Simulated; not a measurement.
**Run report: CH5BClFSi2, single-point calculation**

The run: single-point calculation of CH5BClFSi2. Method and program: RKS B97M-V/def2-TZVPP.

The geometry comes from this level: PBE0-D4/def2-TZVP.

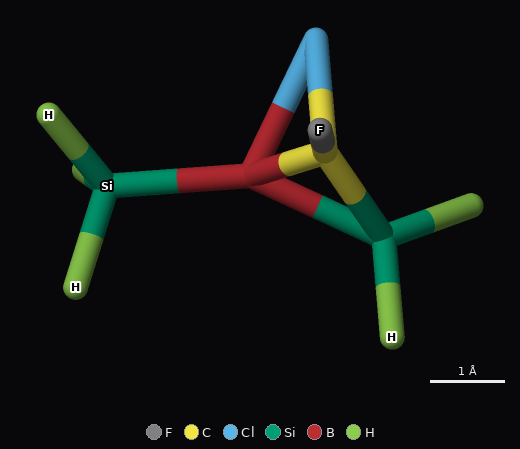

Figure 1. The structure as given in the input (stick view, seen at a tilt).

## The input
```yaml
crystal:
  periodic: [false, false, false]
  atoms:
    - {symbol: F, position_ang: [0.704851, -1.246330, 2.144103]}
    - {symbol: C, position_ang: [0.554555, -1.089902, 0.839764]}
    - {symbol: Cl, position_ang: [2.123581, -0.438583, -0.019908]}
    - {symbol: Si, position_ang: [-0.286338, -1.804803, -0.660362]}
    - {symbol: B, position_ang: [0.140036, 0.069181, -0.099901]}
    - {symbol: Si, position_ang: [-0.376894, 1.986177, -0.075074]}
    - {symbol: H, position_ang: [0.459591, -2.696302, -1.579610]}
    - {symbol: H, position_ang: [-1.641389, -2.294365, -0.307735]}
    - {symbol: H, position_ang: [0.318572, 2.754108, 0.994215]}
    - {symbol: H, position_ang: [-0.086490, 2.637796, -1.380680]}
    - {symbol: H, position_ang: [-1.844773, 2.065922, 0.165788]}
basis:
  gaussian: {orbitals: def2-TZVPP}
hamiltonian: {xc: {name: B97M-V}}
output: {orbitals: {seedname: orbitals}}
```

## What the program printed
```
Functional definition: B97M-V
  name "B97M-V"
  cite "Mardirossian & Head-Gordon, J. Chem. Phys. 142, 074111 (2015) doi:10.1063/1.4907719"
  cite "Becke, J. Chem. Phys. 107, 8554 (1997) doi:10.1063/1.475007"
  cite "Vydrov & Van Voorhis, J. Chem. Phys. 133, 244103 (2010) doi:10.1063/1.3521275"
  # Of w^i u^j: cxij and so on, Table III.
  parameter cx00 = 1.000
  parameter cx01 = 1.308
  parameter cx02 = 1.901
  parameter cx10 = 0.416
  parameter cx11 = 3.070
  parameter css00 = 1.000
  parameter css02 = -1.855
  parameter css10 = -5.668
  parameter css32 = -20.497
  parameter css42 = -20.364
  parameter cos00 = 1.000
  parameter cos01 = 1.573
  parameter cos03 = -6.298
  parameter cos10 = 2.535
  parameter cos32 = -6.427
  parameter b = 6.0
  parameter c = 0.01
  gx(w, u) = cx00 + cx01*u + cx02*u^2 + (cx10 + cx11*u)*w
  gss(w, u) = css00 + css02*u^2 + css10*w + (css32*w^3 + css42*w^4)*u^2
  gos(w, u) = cos00 + cos01*u + cos03*u^3 + cos10*w + cos32*w^3*u^2
  exchange = spin_sum(e_x_unif_s*gx(b97_w, b97_u_x))
  correlation = spin_sum(e_c_pw_mod_same_spin*gss(b97_w, b97_u_same))
      + integral(e_c_pw_mod_opposite_spin*gos(b97_w_opposite, b97_u_opposite)) + vv10(b, c)
1670 factors; their error is unknown
mean field evaluation 1: about -32774.4762 eV, gradient 5.2e1 eV
mean field evaluation 2: about -32755.9901 eV, gradient 9.5e1 eV
mean field evaluation 4: about -32781.6817 eV, gradient 7.0e0 eV
mean field evaluation 8: about -32781.8221 eV, gradient 1.8e-1 eV
mean field evaluation 16: about -32781.7740 eV, gradient 1.3e-3 eV
mean field -32781.77397517 eV, -1204.7079733029 hartree, gradient 3.0e-5 eV, S^2 0.000000; 0 other end points of the search recorded, 0 dependent functions left out
reference -32781.77404863 eV, -1204.7079760027 hartree; 35, 35 occupied and 254, 254 virtual orbitals, 1670 factors
Total energy: -32781.77404863 eV, -1204.7079760027 hartree
```

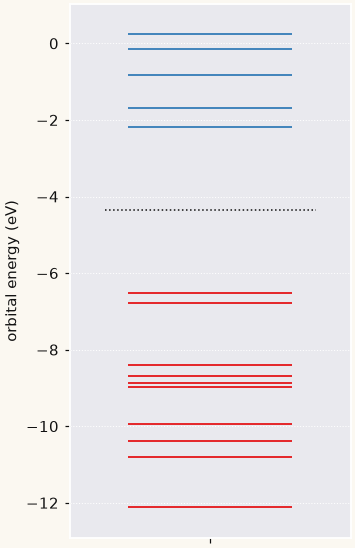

Figure 2. Orbital energies near the frontier; the dotted line parts filled from empty levels, and levels within 0.02 eV of each other stand side by side. Highest filled −6.52 eV, lowest empty −2.20 eV, 4.32 eV apart.

## Key numbers

- outcome: converged
- total energy: −32781.7740 eV
- SCF solution under orbital rotations: stable
- HOMO: −6.52 eV
- LUMO: −2.20 eV
- hardware: 4 threads of Oxide Virtual Turin-like, 27 GiB of memory available, shared host
- wall time: 8.5 s (CPU time 30 s)
- peak memory: 0.58 GiB
